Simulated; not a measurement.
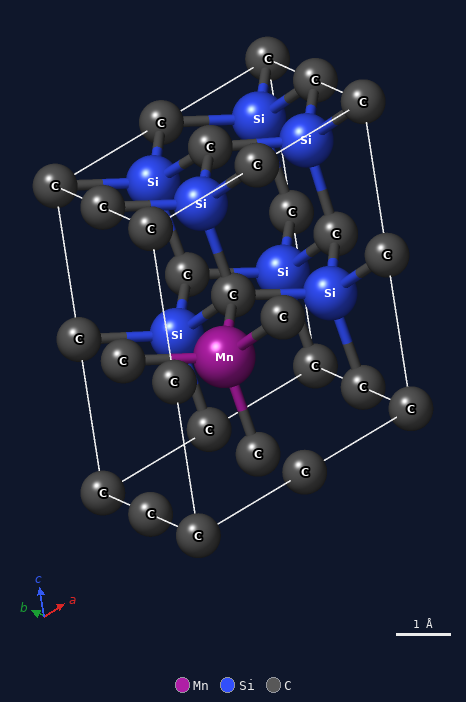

The structure (ball-and-stick view of the cell of the calculation, seen slightly off an axis).

**Single-point calculation, with input and output: MnSi₇C₈ (charge −2)**

MnSi₇C₈ (defect cell, 16 atoms in the cell, total charge −2), computed with DFT, PBE, plane waves, PAW, spin-polarised.

The structure derives from a Materials Project entry. Figures and captions count atoms from 1; the log counts them from 0 in places.

**The input**
```yaml
crystal:
  lattice:
    - [0.0, 4.3797259407, -4.3797259407]
    - [4.3797259407, 4.3797259407, 0.0]
    - [4.3797259407, 0.0, -4.3797259407]
  atoms:
    - { symbol: Mn, position: [0.375, 0.375, 0.375], spin: 4.0 }
    - { symbol: Si, position: [0.3762531509, 0.8737468491, 0.3762531509] }
    - { symbol: Si, position: [0.8737468491, 0.3762531509, 0.3762531509] }
    - { symbol: Si, position: [0.8737468491, 0.8737468491, 0.3762531509] }
    - { symbol: Si, position: [0.3762531509, 0.3762531509, 0.8737468491] }
    - { symbol: Si, position: [0.3762531509, 0.8737468491, 0.8737468491] }
    - { symbol: Si, position: [0.8737468491, 0.3762531509, 0.8737468491] }
    - { symbol: Si, position: [0.875, 0.875, 0.875] }
    - { symbol: C, position: [0.504543926, 0.504543926, -0.013631778] }
    - { symbol: C, position: [0.5000650444, -2.16815e-05, -2.16815e-05] }
    - { symbol: C, position: [0.9999783185, 0.5000650444, -2.16815e-05] }
    - { symbol: C, position: [0.9999783185, -2.16815e-05, -2.16815e-05] }
    - { symbol: C, position: [0.504543926, 0.504543926, 0.504543926] }
    - { symbol: C, position: [0.504543926, -0.013631778, 0.504543926] }
    - { symbol: C, position: [0.986368222, 0.504543926, 0.504543926] }
    - { symbol: C, position: [0.9999783185, -2.16815e-05, 0.5000650444] }
  host:
    lattice:
      - [0.0, 2.1898629703, 2.1898629703]
      - [2.1898629703, 0.0, 2.1898629703]
      - [2.1898629703, 2.1898629703, 0.0]
    atoms:
      - { symbol: Si, position: [0.25, 0.25, 0.25] }
      - { symbol: C, position: [0.0, 0.0, 0.0] }
total_charge: -2
basis:
  ecutwfc: 420
  xc_grid: 2
kpoints:
  mp_grid: { grid: [4, 4, 4], shift: [0.0, 0.0, 0.0] }
hamiltonian:
  xc: pbe
scf:
  occupations: { method: gaussian, width: 0.01 }
  convergence: { dr2_threshold: 1.0e-08 }
output:
  forces: true
  eigenvalues: true
magnetization:
  spin_polarized: true
```

Launch command:
```bash
dft run input.yaml --threads 4 --pin off --max-ram 8192MiB --backend cpu --events-out ev --progress --plain --runs-dir out
```

**The program's output**
```
Engine: dft, aarch64-unknown-linux-gnu
Pseudopotentials: kind: paw
Pseudopotential: Mn, paw, valence charge 15, recommended cutoff 420 eV (normal), Mn.paw
Pseudopotential: Si, paw, valence charge 4, recommended cutoff 420 eV (normal), Si.paw
Pseudopotential: C, paw, valence charge 4, recommended cutoff 420 eV (normal), C.paw
Functional definition: PBE
  parameter kappa = 0.804
  parameter beta = 0.06672455060314922
  exchange = pbe_x(kappa = kappa, mu = beta*pi^2/3)
  correlation = pbe_c(beta = beta)
Crystal: 16 atoms, lattice volume = 168.024 Å³
Basis set: ecut = 420 eV, 3287 PW (Γ), exchange–correlation on 90×90×90 points (8 copies of the dense FFT grid, shifted against one another)
Bands: 57, of which v1, the nominal top of the filled ones, is band 39 counted from 1 (38 counted from 0)
Symmetry: 24 space group operations
Space group: F-43m (ITA 216), of the structure as read, at distance tolerance 5.5e-5 Å
Magnetic group: BNS 216.74 (UNI 1576), of the structure as read, at distance tolerance 5.5e-5 Å
k-points: 8 of 64 (time reversal used)
Non-local potential: Mn, projectors of the file, l = 0: 3, l = 1: 2, l = 2: 3, l = 3: 1
Non-local potential: Si, projectors of the file, l = 0: 2, l = 1: 2, l = 2: 2
Non-local potential: C, projectors of the file, l = 0: 2, l = 1: 2, l = 2: 1
PAW form: soft (Blöchl's): semilocal exchange-correlation on the pseudo side does not see the compensation charge
PAW one-centre angular grid: Mn, 590 points (default); XC on 64 Gauss nodes
PAW one-centre angular grid: Si, 110 points (default); XC on 64 Gauss nodes
PAW one-centre angular grid: C, 110 points (default); XC on 64 Gauss nodes
Initial density: superposition of atomic densities (chi_scale 0.1, normalization cell, long waves kept (reshape's long-wave potential 0.06 eV rms))
Starting moments: Σ|m| = 4 μB on 1 of 16 sites
Initial wavefunctions: pseudopotential atomic-orbital guess
Functional: x = pbe(κ = 0.804, μ = 0.2195149727645171), c = pbe(β = 0.06672455060314922)
SCF iter   1: F=—  HF=-10347.848653 eV  |F-HF|=—  |Δ(HF+E_count)|=         —  Δρ=8.77e-2 (↑8.77e-2 ↓7.08e-2)  dr2=4.60e1  dr2_m=5.75e-1  M=4.186 μB ∫|m|=4.250 μB  β_m=0.30  ethr=3.10e-3  ⟨swp⟩=6.6  Hψ=4059  notcnv=0  defer=19
Mixer restart at iter 1: flushing history
preconditioner: auto → Resta (q_TF=auto, 2.396 Å⁻¹)  ε∞=4.9  [insulator: Δε(μ)=0.025 eV  Ē_g=12.115 eV  σ=0.010 eV  W_gap=0.56  n_scr=50 (ndim 8)  ℏωp=23.8 eV  f_vac=0.000  D(μ)=33.29/eV (n_scr^D=608)  ε∞_Penn≈4.9]
spin=Collinear: Resta preconditioning applied to the charge; magnetization (m = ρ↑ − ρ↓) channel mixes plain (no charge-response kernel on spin).
SCF iter   2: F=—  HF=-10337.066800 eV  |F-HF|=—  |Δ(HF+E_count)|=    1.08e1  Δρ=4.02e-2 (↑4.02e-2 ↓3.96e-2)  dr2=1.26e1  dr2_m=1.58e-1  M=4.906 μB ∫|m|=4.945 μB  β_m=0.40  ethr=3.10e-3  ⟨swp⟩=3.5  Hψ=1871  notcnv=0  defer=201
SCF iter   3: F=—  HF=-10334.716102 eV  |F-HF|=—  |Δ(HF+E_count)|=    2.35e0  Δρ=1.87e-2 (↑1.87e-2 ↓1.59e-2)  dr2=1.26e0  dr2_m=1.03e-1  M=4.625 μB ∫|m|=4.699 μB  β_m=0.43  ethr=3.10e-3  ⟨swp⟩=2.9  Hψ=1719  notcnv=0  defer=201
SCF iter   4: F=—  HF=-10334.680968 eV  |F-HF|=—  |Δ(HF+E_count)|=   3.51e-2  Δρ=1.12e-2 (↑8.53e-3 ↓1.12e-2)  dr2=3.66e-1  dr2_m=4.56e-2  M=4.625 μB ∫|m|=4.697 μB  β_m=0.71  ethr=1.63e-3  ⟨swp⟩=3.2  Hψ=1572  notcnv=0  defer=197
SCF iter   5: F=—  HF=-10334.794790 eV  |F-HF|=—  |Δ(HF+E_count)|=   1.14e-1  Δρ=5.38e-3 (↑5.38e-3 ↓1.61e-3)  dr2=5.78e-2  dr2_m=6.21e-3  M=4.469 μB ∫|m|=4.553 μB  β_m=0.71  ethr=4.76e-4  ⟨swp⟩=3.2  Hψ=1488  notcnv=0  defer=197
SCF iter   6: F=—  HF=-10334.792568 eV  |F-HF|=—  |Δ(HF+E_count)|=   2.22e-3  Δρ=1.26e-3 (↑1.26e-3 ↓4.12e-4)  dr2=2.01e-3  dr2_m=7.69e-4  M=4.471 μB ∫|m|=4.555 μB  β_m=0.79  ethr=7.50e-5  ⟨swp⟩=2.8  Hψ=1813  notcnv=0  defer=190
SCF iter   7: F=—  HF=-10334.794228 eV  |F-HF|=—  |Δ(HF+E_count)|=   1.66e-3  Δρ=7.89e-4 (↑7.89e-4 ↓3.04e-4)  dr2=1.85e-3  dr2_m=1.29e-4  M=4.469 μB ∫|m|=4.554 μB  β_m=0.90  ethr=2.61e-6  ⟨swp⟩=2.5  Hψ=1354  notcnv=0  defer=190
SCF iter   8: F=—  HF=-10334.794454 eV  |F-HF|=—  |Δ(HF+E_count)|=   2.26e-4  Δρ=1.50e-4 (↑1.50e-4 ↓5.29e-5)  dr2=6.31e-5  dr2_m=8.63e-6  M=4.470 μB ∫|m|=4.555 μB  β_m=0.84  ethr=2.41e-6  ⟨swp⟩=2.0  Hψ=1273  notcnv=0  defer=190
SCF iter   9: F=—  HF=-10334.794467 eV  |F-HF|=—  |Δ(HF+E_count)|=   1.23e-5  Δρ=4.68e-5 (↑2.47e-5 ↓4.68e-5)  dr2=6.26e-6  dr2_m=4.38e-7  M=4.470 μB ∫|m|=4.555 μB  β_m=0.92  ethr=8.19e-8  ⟨swp⟩=2.1  Hψ=1514  notcnv=0  defer=190
SCF iter  10: F=—  HF=-10334.794468 eV  |F-HF|=—  |Δ(HF+E_count)|=   1.46e-6  Δρ=1.32e-5 (↑1.32e-5 ↓6.25e-6)  dr2=2.63e-7  dr2_m=1.13e-7  M=4.470 μB ∫|m|=4.555 μB  β_m=0.84  ethr=8.13e-9  ⟨swp⟩=2.2  Hψ=1319  notcnv=0  defer=190
SCF iter  11: F=—  HF=-10334.794468 eV  |F-HF|=—  |Δ(HF+E_count)|=   1.74e-8  Δρ=1.97e-6 (↑1.97e-6 ↓1.64e-6)  dr2=1.23e-8  dr2_m=2.81e-9  M=4.470 μB ∫|m|=4.555 μB  β_m=0.92  ethr=3.42e-10  ⟨swp⟩=2.2  Hψ=1270  notcnv=0  defer=190
SCF iter  12: F=-10334.794468 eV  HF=-10334.794468 eV  |F-HF|=1.79e-9  |Δ(HF+E_count)|=   1.32e-8  Δρ=7.21e-7 (↑6.58e-7 ↓7.21e-7)  dr2=3.42e-9  dr2_m=2.73e-11  M=4.470 μB ∫|m|=4.555 μB  ethr=1.30e-11  ⟨swp⟩=11.6  Hψ=5180  notcnv=0
SCF 1 converged in 12 iterations: F = -10334.794468 eV  dr2 = 3.42e-9
  greatest PAW one-centre occupation: 1.002 electrons in one spin orbital (limit 2), on the Mn atom at site 0 (counted from 0), in its partial waves of l = 1
```

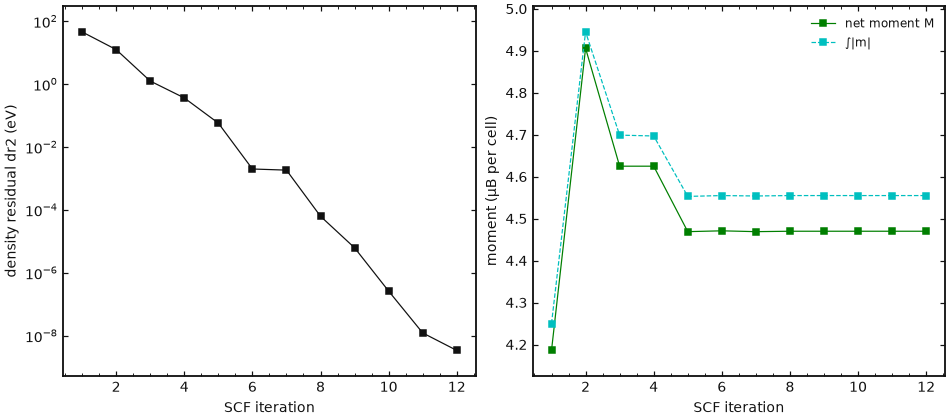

Convergence of the self-consistent field: density residual dr2 and magnetic moment against the SCF iteration. The residual falls at every step. The net moment goes from 4.2 to 4.5 μB per cell.

```
SCF converged after 12 iterations
Magnetization: 4.4696 μB (40.7348 up, 36.2652 down)
Absolute magnetization: 4.5551 μB (∫|ρ↑−ρ↓|, with the PAW one-centre terms)
Spin contamination: 0.0936 ħ² per cell (⟨S²⟩ above its minimum at these occupations)
Per-site moments (μB) at R_I (Å): [(2.8526573699917366, 0.8107343355289556), (0.01736917927725397, 0.7705500768241311), (0.01736917927725454, 0.7705500768241311), (0.017369179277253684, 0.7705500768241318), (0.017369179277254062, 0.7705500768241311), (0.01736917927725405, 0.7705500768241318), (0.017369179277254187, 0.7705500768241318), (0.0026542619535285792, 0.7821610565121522), (0.03671092284740991, 0.7705500768241311), (0.009632946676713173, 0.7821610565121523), (0.009632946676713544, 0.7821610565121522), (0.009632946676713284, 0.7821610565121531), (0.03671092284740969, 0.7705500768241318), (0.03671092284741004, 0.7705500768241311), (0.036710922847409656, 0.7705500768241311), (0.009632946676713123, 0.7821610565121523)]
Free energy (F): -10334.794468 eV
Harris-Foulkes:  -10334.794468 eV  (|F-HF|=1.79e-9)
Internal energy: -10334.794123 eV  (E = F + TS)
E sigma→0 (E₀):  -10334.794295 eV
Entropy (-TS):   -0.000345 eV (-0.022 meV/atom)
Fermi energy:    11.757352 eV
--- Per-component energies (eV) ---
  E_band       = -52.262131
  E_kinetic    = 1377.742036
  E_local      = -3713.523229  (includes V_loc(G=0)·N_el)
  E_nonlocal   = 641.045876
  E_hartree    = 1505.892331
  E_xc         = -921.586664
  E_vxc        = -998.432297  (∫ρ·V_xc dr)
  E_paw        = -5685.720722  (= ΣΔE_a)
  E_vpaw       = -370.882902  (= ΣTr[D̂ρ^β])
  E_aug_tail   = 0.000082  (compensation charges beyond the density's cutoff)
  E_ewald      = -3538.643832
  E_smearing   = -0.000345  (= −TS)
  E_closure    = 0.000000  (closes the sum)
  E_deformation_potential = -36.644980  (in the stress; not in F)
  Σ components = -10334.794468   (vs F -10334.794468, Δ=0.00e0)
--- Forces (eV/Å), atoms counted from 1 ---
  atom   1  Mn     0.00000000     0.00000000     0.00000000
  atom   2  Si     0.00000000     0.00000000    -0.57772918
  atom   3  Si     0.57772918     0.00000000     0.00000000
  atom   4  Si     0.00000000    -0.57772918    -0.00000000
  atom   5  Si     0.00000000     0.57772918    -0.00000000
  atom   6  Si    -0.57772918    -0.00000000     0.00000000
  atom   7  Si     0.00000000     0.00000000     0.57772918
  atom   8  Si     0.00000000     0.00000000    -0.00000000
  atom   9  C     -0.23951717     0.23951717     0.23951717
  atom  10  C     -0.00020661     0.00020661    -0.00020661
  atom  11  C      0.00020661     0.00020661     0.00020661
  atom  12  C     -0.00020661    -0.00020661     0.00020661
  atom  13  C      0.23951717     0.23951717    -0.23951717
  atom  14  C     -0.23951717    -0.23951717    -0.23951717
  atom  15  C      0.23951717    -0.23951717     0.23951717
  atom  16  C      0.00020661    -0.00020661    -0.00020661
  max |Σ_I F_I| component: 7.45e-16 eV/Å
--- Band table (eV; the first three rows and the last of 16) ---
  k-point 0 ↑: bands = ["-69.5434", "-38.3232", "-38.3232", "-38.3232", "-5.6237", "-2.2323", "-2.2323", "-2.2323", "-1.7950", "-0.6272", "-0.6272", "-0.6272", "1.0344", "1.3144", "1.3144", "1.3144", "1.6722", "1.6722", "4.7633", "6.3546", "6.3546", "6.3546", "6.7367", "6.7367", "6.7367", "7.6218", "7.6218", "7.6218", "7.8673", "7.8673", "8.5051", "8.5051", "8.5051", "9.0713", "9.0713", "9.0713", "9.5606", "9.5606", "10.8903", "10.8903", "10.8903", "12.8966", "12.8966", "12.8966", "13.9436", "14.2711", "14.2711", "15.4044", "15.4561", "15.4561", "15.4561", "16.6018", "16.6018", "16.6018", "16.6314", "16.6314", "16.6314"]
  k-point 1 ↑: bands = ["-69.5434", "-38.3232", "-38.3232", "-38.3232", "-5.3342", "-3.1327", "-2.1706", "-2.1706", "-1.9132", "-1.0639", "-1.0639", "-0.7006", "1.5843", "1.6588", "1.6588", "2.4154", "2.4154", "2.5314", "5.0482", "5.5107", "5.5107", "5.8775", "6.5814", "6.7590", "6.7590", "7.1810", "7.1810", "7.5016", "7.7081", "7.7081", "7.9239", "8.0793", "8.2013", "8.2013", "8.9163", "8.9163", "9.6543", "9.6543", "10.9462", "11.4442", "11.4442", "12.7862", "13.0118", "13.0118", "14.8089", "15.0898", "15.0898", "15.1547", "15.6201", "15.6201", "15.7630", "16.7285", "16.7403", "16.7403", "16.9779", "16.9779", "17.5562"]
  k-point 2 ↑: bands = ["-69.5434", "-38.3232", "-38.3232", "-38.3232", "-4.6709", "-4.2245", "-2.0450", "-2.0450", "-1.9613", "-1.4682", "-1.4682", "-0.8338", "2.2767", "2.3740", "2.3740", "2.7732", "2.7732", "4.2650", "5.0477", "5.1604", "5.4243", "5.4243", "5.6165", "5.6165", "5.9110", "6.8857", "6.8857", "7.0798", "7.4019", "7.7680", "7.7680", "8.0176", "8.0176", "8.0421", "8.8067", "8.8067", "9.8166", "9.8166", "10.3328", "11.7595", "11.7595", "13.1494", "13.1494", "13.1968", "14.1205", "14.6790", "14.6790", "15.4516", "17.0053", "17.1734", "17.1734", "17.4302", "17.5308", "17.5308", "17.6500", "17.6500", "18.6496"]
  k-point 7 ↓: bands = ["-65.9736", "-34.8336", "-34.8336", "-34.8336", "-3.9493", "-3.8296", "-3.6135", "-2.9145", "-1.4776", "-0.9360", "-0.8596", "-0.7649", "2.6332", "2.8459", "2.9575", "3.7254", "4.1845", "4.5387", "4.5588", "4.6370", "5.0247", "5.0888", "6.0643", "6.2548", "6.5827", "6.6001", "6.6702", "6.7149", "6.7348", "7.3622", "7.7860", "7.8310", "8.1301", "8.8242", "8.9804", "9.3830", "12.2614", "12.5923", "13.0109", "13.0381", "13.5222", "14.6419", "14.6823", "14.8355", "14.9819", "15.2127", "15.5845", "15.8426", "17.0078", "17.2025", "17.2720", "17.3145", "17.4539", "17.8194", "17.8354", "17.9901", "18.6427"]
```

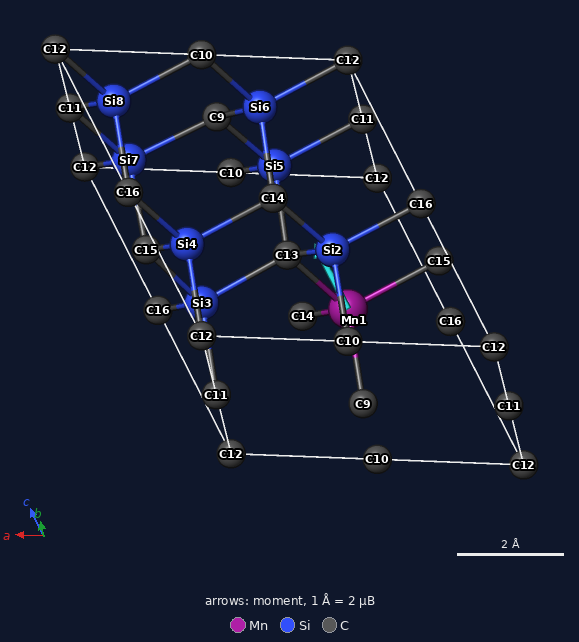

Magnetic moments of the sites as teal arrows (ball-and-stick view of the cell of the calculation, seen at an oblique angle; atoms are numbered from 1 in the order of the input); small moments hardly show. The run is collinear, so the axis drawn is arbitrary. Site moments: Mn1 (2.85 μB). They are counted near the atoms and needn't add up to the moment of the cell.

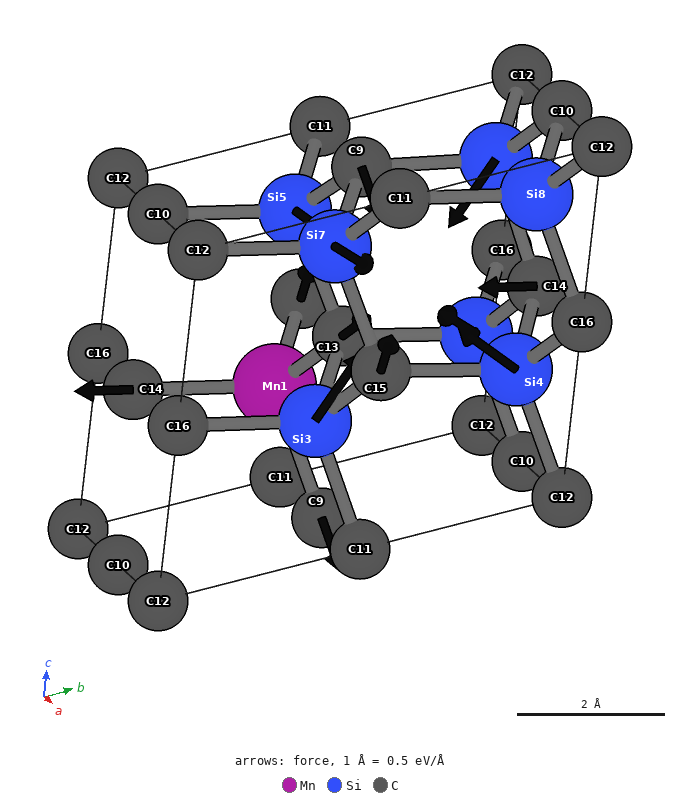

Forces on the atoms as black arrows (ball-and-stick view of the cell of the calculation, seen slightly off an axis; atoms are numbered from 1 in the order of the input). The largest act on Si2, Si3, Si4, Si5, Si6, Si7 (0.58 eV/Å); C9, C13, C14, C15 (0.41 eV/Å). The geometry is not a stationary point of this energy.

**Summary**

- outcome: converged
- electrons treated: 77
- free energy: −10334.7945 eV
- Fermi energy: 11.757 eV
- gap on the k-point mesh: none (metallic)
- net moment of the cell: 4.47 μB
- integrated absolute moment: 4.56 μB
- largest force (length of the vector): 0.578 eV/Å
- hardware: 4 threads of Arm Neoverse V2, 24 GiB of memory available, shared host
- wall time: 5 s (CPU time 18 s)
- peak memory: 0.58 GiB

**Notes**

Settings chosen away from the usual ones: total_charge set to -2 (from -1); scf.convergence.dr2_threshold set to 1e-08.
